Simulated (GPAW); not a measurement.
**AlGaP2 (P-4m2): G0W0 on several meshes in GPAW**

Wanted: mesh dependence and cost of G0W0 for AlGaP2 (P-4m2).

Program: GPAW 26.7.0. Level of theory: LDA and many-body steps on it, plane waves. Results are calculated unless marked as measured.

### Step 1. Set-up

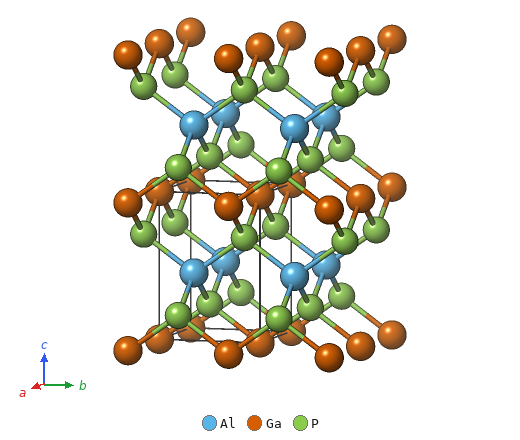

The cell as given, slightly off an axis (aluminium blue, gallium orange, phosphorus green). 2×2×2 cells are drawn. Some periodic images of atoms are drawn too.

Coordinates:

```xyz
4
Lattice="3.8655 0.0000 0.0000 0.0000 3.8655 0.0000 0.0000 0.0000 5.4556" Properties=species:S:1:pos:R:3 pbc="T T T"
Al    1.9327    1.9327    2.7278
Ga    0.0000    0.0000    0.0000
P     0.0000    1.9327    1.3660
P     1.9327    0.0000    4.0896
```

The cell and positions are those that the Materials Project relaxed with its own functionals (PBE, PBE+U or r2SCAN), kept fixed.

### Step 2. Empty states on the mesh, 4×4×2 mesh, 384 bands

This step: GPAW 26.7.0; DFT, LDA, plane waves, PAW.

The sums over transitions need many empty states on a uniform mesh; this step solves for them.

run.py reads:

```python
import json
import numpy as np
from gpaw.mpi import world
from gpaw import GPAW

calc = GPAW('gs.gpw').fixed_density(kpts={'size': (4, 4, 2), 'gamma': True},
    parallel={'domain': 1, 'band': 1},
    txt='nscf.txt')
calc.diagonalize_full_hamiltonian(nbands=384)
calc.write('full.gpw', mode='all')
res = {}
kpts = calc.get_ibz_k_points()
res['kpts'] = kpts
res['eigenvalues'] = [calc.get_eigenvalues(kpt=k) for k in range(len(kpts))]
res['n_electrons'] = calc.get_number_of_electrons()

if world.rank == 0:
    with open('result.json', 'w') as f:
        json.dump(res, f, default=lambda x: x.tolist())
```

On the command line:

```
> mpirun -n 4 gpaw python run.py
```

Numbers of over 12 decimals in the logs are rounded to 6 here.

Log:

```text
Diagonalizing LCAO Hamiltonian
Converting LCAO to pw mode
convergence criteria:
- Maximum integral of absolute [eigenst]ate change: 4e-08 eV^2 / valence electron
maximum number of iterations: 100

SCF iterations
|iter     |     time |      energy | eigst |  dens |
|iter:   1|  |             | +0.76 |       |
|iter:   2|  |             | -0.85 |       |
|iter:   3|  |             | -2.25 |       |
[...]
|iter:  13|  |             | -6.69 |       |
|iter:  14|  |             | -7.32 |       |
|iter:  15|  |             | -7.69c|       |
SCF steps: 15
  __  _  _
 | _ |_)|_||  |
 |__||  | ||/\| - 26.7.0

Input parameters:
  mode=PW(ecut=450.000000),
  convergence={'density': 1e-06, 'bands': -3},
  gpts=array([20, 20, 27]),
  kpts=MonkhorstPack(size=(4, 4, 2), gamma=True),
  maxiter=100,
  nbands=16,
  occupations=Occupations(name='fermi-dirac', width=0.001, fixmagmom=False),
  parallel={'domain': 1, 'band': 1},
  xc=XC(name='LDA')
Matrix size: 1787x1787
# Writing to full.gpw (mode='all')
  [... matrices ...]

timing:  # [seconds]
  Total: 18.110  # ━━━━━━━━━━━━━━━━━━━━━━━━━━━━━━━━━━━━━━━━━━━━━━━━━━━━━━━━━━
```

It took 22 s on 4 MPI ranks of Arm Neoverse V1, shared host; peak memory 1.7 GiB.

Numbers from this step:

* gap: 1.490 eV
* k of the valence top: 0, 0, 0
* k of the conduction bottom: 0.5, 0.5, 0
* least direct gap: 1.551 eV
* k points computed: 12
* lowest point of the top converged band, above the valence top: 148.2459 eV

On this mesh the gap is 1.490 eV.

### Step 3. 4×4×2

G0W0 replaces the xc potential by the self-energy, built once from these orbitals. Only a window of levels is corrected, while the sums run over the empty bands that the input names.

This step: G0W0 on LDA, plane waves, PAW.

run.py reads:

```python
import json
import numpy as np
from gpaw.mpi import world
from gpaw.response.g0w0 import G0W0

gw = G0W0('full.gpw',
    filename='gw',
    kpts=[0, 10],
    bands=(6, 10),
    ecut=96,
    nbands=174,
    integrate_gamma='WS',
    ppa=True)
gw.calculate()
res = {mode: {k: v for k, v in r.items() if k != 'sigma_eskwn'}
       for mode, r in gw.all_results.items()}

if world.rank == 0:
    with open('result.json', 'w') as f:
        json.dump(res, f, default=lambda x: x.tolist())
```

On the command line:

```
> mpirun -n 4 gpaw python run.py
```

Log:

```text
Using integrator: PointIntegrator
FrequencyGridDescriptor(from 0.000+0.000j to 0.000+27.211j eV, 2 points)
Nonperiodic BCs:  [False False False]
Using integrator: PointIntegrator
FrequencyGridDescriptor(from 0.000+0.000j to 0.000+27.211j eV, 2 points)
Nonperiodic BCs:  [False False False]
  ___  _ _ _
 |   || | | |
 | | || | | |
 |__ ||_____|
 |___|

BZ k-points: Symmetries present (total): 8

  [... matrices ...]
32 k-points: 4 x 4 x 2 Monkhorst-Pack grid + [1/8,1/8,1/4]
12 k-points in the irreducible part of the Brillouin zone
       k-points in crystal coordinates                weights
   0:     0.00000000    0.00000000    0.00000000          1/32
   1:     0.00000000    0.00000000    0.50000000          1/32
   2:     0.25000000    0.00000000    0.00000000          4/32
   3:     0.25000000    0.00000000    0.50000000          4/32
   4:     0.25000000    0.25000000    0.00000000          4/32
   5:     0.25000000    0.25000000    0.50000000          4/32
   6:     0.50000000    0.00000000    0.00000000          2/32
   7:     0.50000000    0.00000000    0.50000000          2/32
   8:     0.50000000    0.25000000    0.00000000          4/32
   9:     0.50000000    0.25000000    0.50000000          4/32
          ...
  11:     0.50000000    0.50000000    0.50000000          1/32

Distributing spins, k-points and bands (1 x 2 x 4) over 4 processes
Number of blocks: 1

Quasi particle states:
k-points (IBZ indices): [0, 10]
Band range: (6, 10)
  [... matrices ...]
Computational parameters:
Plane wave cut-off: 96 eV
Number of bands: 174
Coulomb cutoff: None
Broadening: 0.1 eV

fxc modes: GW
Kernel: RPA
Using Godby-Needs plasmon-pole approximation:
  Fitting energy: i*E0, E0 = 1.000 Hartree
Summing all q:

Calculating screened Coulomb potential
No Coulomb truncation
FrequencyGridDescriptor(from 0.000+0.000j to 0.000+27.211j eV, 2 points)
Removing empty qpoint cache files...

Calculating chi0 body with:
    Ground state adapter containing:
    Number of spins: 1
    Number of kpoints: 32
    Number of irreducible kpoints: 12
    Number of completely occupied states: 8
    Number of partially occupied states: 8
    Occupied states memory: 1.318359375 M / cpu

    Linear response parametrization:
    q_c: [0.0, 0.0, 0.0]
    Number of frequency points: 2
    Planewave cutoff: 96.0
    Number of bands: 174
    Number of planewaves: 181
    Broadening (eta): 1e-06
    comm.size: 4
    kncomm.size: 4
    blockcomm.size: 1

    Memory estimate of potentially large arrays:
        chi0_wGG: 0.999786 M / cpu
Integrating chi0 body.

Symmetries of q_c:
    Direct symmetries (Uq -> q): 8
    Indirect symmetries (TUq -> q): 8
In total 16 allowed symmetries.

  [... matrices ...]
12 groups of equivalent kpoints. 62.5% reduction.

Integral kind: response function
Integrating chi0 head and wings.

Symmetries of q_c:
    Direct symmetries (Uq -> q): 8
    Indirect symmetries (TUq -> q): 8
In total 16 allowed symmetries.

  [... matrices ...]
12 groups of equivalent kpoints. 62.5% reduction.

Integral kind: response function wings

Calculating chi0 body with:
    Ground state adapter containing:
    Number of spins: 1
    Number of kpoints: 32
    Number of irreducible kpoints: 12
    Number of completely occupied states: 8
    Number of partially occupied states: 8
    Occupied states memory: 1.318359375 M / cpu

    Linear response parametrization:
[... the further q-points ...]

Results:
f:      Occupation numbers
eps:     KS-eigenvalues [eV]
vxc:     KS vxc [eV]
exx:     Exact exchange [eV]
sigma:   Self-energies [eV]
dsigma:  Self-energy derivatives
Z:       Renormalization factors
qp:      QP-energies [eV]

k-point 0 (0): (0.000, 0.000, 0.000)                GW
band       f     eps     vxc     exx   sigma  dsigma       Z      qp
                                                                   GW
   6   1.000   4.345 -14.503 -16.187   1.262  -0.295   0.772   4.020
   7   1.000   4.345 -14.503 -16.187   1.262  -0.295   0.772   4.020
   8   0.000   5.896 -10.275  -6.222  -3.689  -0.255   0.797   6.186
   9   0.000   6.073 -12.677  -8.242  -3.589  -0.264   0.791   6.743

k-point 1 (10): (0.500, 0.500, 0.000)                GW
band       f     eps     vxc     exx   sigma  dsigma       Z      qp
                                                                   GW
   6   1.000   1.961 -13.098 -15.655   2.007  -0.312   0.762   1.543
   7   1.000   2.010 -12.944 -15.691   2.100  -0.318   0.759   1.519
   8   0.000   5.835  -9.940  -5.927  -3.648  -0.252   0.799   6.127
   9   0.000   5.835  -9.940  -5.927  -3.648  -0.252   0.799   6.127
```

It took 33 s on 4 MPI ranks; peak memory 1.3 GiB.

Numbers from this step:

```
G0W0 gap on the points computed              : 2.107 eV
least direct G0W0 gap on the computed points : 2.166 eV
Z at the valence top                         : 0.7723
Z at the conduction bottom                   : 0.7988
starting gap on the mesh                     : 1.490 eV
k of the valence top                         : 0, 0, 0
k of the conduction bottom                   : 0.5, 0.5, 0
```

The gap on the mesh goes from 1.49 eV to 2.11 eV, a correction of +0.62 eV.

### Step 4. Empty states on the mesh, 2×2×2 mesh, 184 bands

This step: DFT, LDA, plane waves, PAW.

run.py reads:

```python
import json
import numpy as np
from gpaw.mpi import world
from gpaw import GPAW

calc = GPAW('gs.gpw').fixed_density(kpts={'size': (2, 2, 2), 'gamma': True},
    parallel={'domain': 1, 'band': 1},
    txt='nscf.txt')
calc.diagonalize_full_hamiltonian(nbands=184)
calc.write('full.gpw', mode='all')
res = {}
kpts = calc.get_ibz_k_points()
res['kpts'] = kpts
res['eigenvalues'] = [calc.get_eigenvalues(kpt=k) for k in range(len(kpts))]
res['n_electrons'] = calc.get_number_of_electrons()

if world.rank == 0:
    with open('result.json', 'w') as f:
        json.dump(res, f, default=lambda x: x.tolist())
```

On the command line:

```
> mpirun -n 4 gpaw python run.py
```

Log:

```text
Diagonalizing LCAO Hamiltonian
Converting LCAO to pw mode
convergence criteria:
- Maximum integral of absolute [eigenst]ate change: 4e-08 eV^2 / valence electron
maximum number of iterations: 100

SCF iterations
|iter     |     time |      energy | eigst |  dens |
|iter:   1|  |             | +0.73 |       |
|iter:   2|  |             | -0.60 |       |
|iter:   3|  |             | -2.06 |       |
[...]
|iter:  10|  |             | -6.64 |       |
|iter:  11|  |             | -7.09 |       |
|iter:  12|  |             | -7.61c|       |
SCF steps: 12
  __  _  _
 | _ |_)|_||  |
 |__||  | ||/\| - 26.7.0

Input parameters:
  mode=PW(ecut=450.000000),
  convergence={'density': 1e-06, 'bands': -3},
  gpts=array([20, 20, 27]),
  kpts=MonkhorstPack(size=(2, 2, 2), gamma=True),
  maxiter=100,
  nbands=16,
  occupations=Occupations(name='fermi-dirac', width=0.001, fixmagmom=False),
  parallel={'domain': 1, 'band': 1},
  xc=XC(name='LDA')
Matrix size: 1787x1787
# Writing to full.gpw (mode='all')
  [... matrices ...]

timing:  # [seconds]
  Total: 11.611  # ━━━━━━━━━━━━━━━━━━━━━━━━━━━━━━━━━━━━━━━━━━━━━━━━━━━━━━━━━━
```

The job ended after 15 s (4 MPI ranks; peak memory 1.4 GiB; 61 s of CPU time).

This step gave:

| Quantity | Value |
| --- | --- |
| gap | 1.490 eV |
| k of the valence top | 0, 0, 0 |
| k of the conduction bottom | 0.5, 0.5, 0 |
| least direct gap | 1.551 eV |
| k points computed | 6 |
| lowest point of the top converged band, above the valence top | 83.2179 eV |

On this mesh the gap is 1.490 eV.

### Step 5. 2×2×2

This step: G0W0 on LDA, plane waves, PAW.

run.py reads:

```python
import json
import numpy as np
from gpaw.mpi import world
from gpaw.response.g0w0 import G0W0

gw = G0W0('full.gpw',
    filename='gw',
    kpts=[0, 4],
    bands=(6, 10),
    ecut=96,
    nbands=174,
    integrate_gamma='WS',
    ppa=True)
gw.calculate()
res = {mode: {k: v for k, v in r.items() if k != 'sigma_eskwn'}
       for mode, r in gw.all_results.items()}

if world.rank == 0:
    with open('result.json', 'w') as f:
        json.dump(res, f, default=lambda x: x.tolist())
```

On the command line:

```
> mpirun -n 4 gpaw python run.py
```

Log:

```text
Using integrator: PointIntegrator
FrequencyGridDescriptor(from 0.000+0.000j to 0.000+27.211j eV, 2 points)
Nonperiodic BCs:  [False False False]
Using integrator: PointIntegrator
FrequencyGridDescriptor(from 0.000+0.000j to 0.000+27.211j eV, 2 points)
Nonperiodic BCs:  [False False False]
  ___  _ _ _
 |   || | | |
 | | || | | |
 |__ ||_____|
 |___|

BZ k-points: Symmetries present (total): 8

  [... matrices ...]
8 k-points: 2 x 2 x 2 Monkhorst-Pack grid + [1/4,1/4,1/4]
6 k-points in the irreducible part of the Brillouin zone
       k-points in crystal coordinates                weights
   0:     0.00000000    0.00000000    0.00000000          1/8
   1:     0.00000000    0.00000000    0.50000000          1/8
   2:     0.50000000    0.00000000    0.00000000          2/8
   3:     0.50000000    0.00000000    0.50000000          2/8
   4:     0.50000000    0.50000000    0.00000000          1/8
   5:     0.50000000    0.50000000    0.50000000          1/8

Distributing spins, k-points and bands (1 x 2 x 4) over 4 processes
Number of blocks: 1

Quasi particle states:
k-points (IBZ indices): [0, 4]
Band range: (6, 10)
  [... matrices ...]
Computational parameters:
Plane wave cut-off: 96 eV
Number of bands: 174
Coulomb cutoff: None
Broadening: 0.1 eV

fxc modes: GW
Kernel: RPA
Using Godby-Needs plasmon-pole approximation:
  Fitting energy: i*E0, E0 = 1.000 Hartree
Summing all q:

Calculating screened Coulomb potential
No Coulomb truncation
FrequencyGridDescriptor(from 0.000+0.000j to 0.000+27.211j eV, 2 points)
Removing empty qpoint cache files...

Calculating chi0 body with:
    Ground state adapter containing:
    Number of spins: 1
    Number of kpoints: 8
    Number of irreducible kpoints: 6
    Number of completely occupied states: 8
[...]
Number of frequency points: 2
    Planewave cutoff: 96.0
    Number of bands: 174
    Number of planewaves: 181
    Broadening (eta): 1e-06
    comm.size: 4
    kncomm.size: 4
    blockcomm.size: 1

    Memory estimate of potentially large arrays:
        chi0_wGG: 0.999786 M / cpu
Integrating chi0 body.

Symmetries of q_c:
    Direct symmetries (Uq -> q): 8
    Indirect symmetries (TUq -> q): 8
In total 16 allowed symmetries.

  [... matrices ...]
6 groups of equivalent kpoints. 25.0% reduction.

Integral kind: response function
Integrating chi0 head and wings.

Symmetries of q_c:
    Direct symmetries (Uq -> q): 8
    Indirect symmetries (TUq -> q): 8
In total 16 allowed symmetries.

  [... matrices ...]
6 groups of equivalent kpoints. 25.0% reduction.

Integral kind: response function wings

Calculating chi0 body with:
    Ground state adapter containing:
    Number of spins: 1
    Number of kpoints: 8
    Number of irreducible kpoints: 6
    Number of completely occupied states: 8
    Number of partially occupied states: 8
    Occupied states memory: 1.318359375 M / cpu

    Linear response parametrization:
[... the further q-points ...]

Results:
f:      Occupation numbers
eps:     KS-eigenvalues [eV]
vxc:     KS vxc [eV]
exx:     Exact exchange [eV]
sigma:   Self-energies [eV]
dsigma:  Self-energy derivatives
Z:       Renormalization factors
qp:      QP-energies [eV]

k-point 0 (0): (0.000, 0.000, 0.000)                GW
band       f     eps     vxc     exx   sigma  dsigma       Z      qp
                                                                   GW
   6   1.000   4.345 -14.503 -16.818   1.768  -0.290   0.775   3.921
   7   1.000   4.345 -14.503 -16.818   1.768  -0.290   0.775   3.922
   8   0.000   5.896 -10.275  -5.684  -4.153  -0.252   0.799   6.247
[...]
k-point 1 (4): (0.500, 0.500, 0.000)                GW
band       f     eps     vxc     exx   sigma  dsigma       Z      qp
                                                                   GW
[...]
8   0.000   5.835  -9.940  -5.712  -3.879  -0.244   0.804   6.116
   9   0.000   5.835  -9.940  -5.712  -3.879  -0.244   0.804   6.116
```

Wall time 11 s (4 MPI ranks); peak memory 1.2 GiB; 45 s of CPU time.

Numbers from this step:

```yaml
g0w0_gap_on_the_points_computed: 2.194 eV
least_direct_g0w0_gap_on_the_computed_points: 2.325 eV
z_at_the_valence_top: 0.7754
z_at_the_conduction_bottom: 0.8036
starting_gap_on_the_mesh: 1.490 eV
k_of_the_valence_top: 0, 0, 0
k_of_the_conduction_bottom: 0.5, 0.5, 0
```

Against G0W0 in GPAW (4×4×2 mesh, 174 bands, screening to 96 eV, Godby-Needs plasmon pole), the gap moves by +0.087 eV.

### Step 6. The runs together

Times are wall times on 4 MPI ranks of Arm Neoverse V1, shared host, good to a factor of about two.

| run | mesh | bands | screening cutoff (eV) | DFT gap (eV) | gap on the mesh (eV) | direct (eV) | time |
| --- | --- | --- | --- | --- | --- | --- | --- |
| 4×4×2 | 4×4×2 | 174 | 96 | 1.490 | 2.107 | 2.166 | 33 s |
| 2×2×2 | 2×2×2 | 174 | 96 | 1.490 | 2.194 | 2.325 | 11 s |

### Step 7. What came out

```json
{
 "4×4×2": "2.107 eV",
 "2×2×2": "2.194 eV",
 "known limits": "not at the basis limit; no spin-orbit coupling; coarse k mesh"
}
```

2×2×2: +0.087 eV against 4×4×2. Bands and cutoff are finite, so the gap is not at the basis limit. The miss can reach some tenths of an eV and take either sign; the mesh is an error of its own. These stock PAW sets were not made for GW; the filled d or f shell of Ga lies in the frozen core, which bears on start and correction. In the G0W0 runs levels were corrected at 2 k points alone, so a gap called «on the mesh» is the least over those, and an edge elsewhere would be missed. The 4×4×2 mesh is coarse for this cell, which bears on the long-range parts of exchange and screening. Mesh or cutoff lie under what a gap needs, so these runs test behaviour and cost; their gaps are not to be quoted. The many-body steps are scalar-relativistic: spin-orbit coupling is not in them.

[Paths, hosts, dates, memory and timing lines, banners, echoed tables and standing remarks are left out of the program output.]

[Logs are printed without paths, hosts, clocks, repeated set-up lines and the standing remarks that a program may print on its own settings, such as how far it seeks lower states.]

[Runs of the session that timed out or met a known fault of the program may be left out.]

[Hosts, paths, dates, database ids (printed as entryN), source tags and the programs' standing remarks are cut or masked in the printed files.]
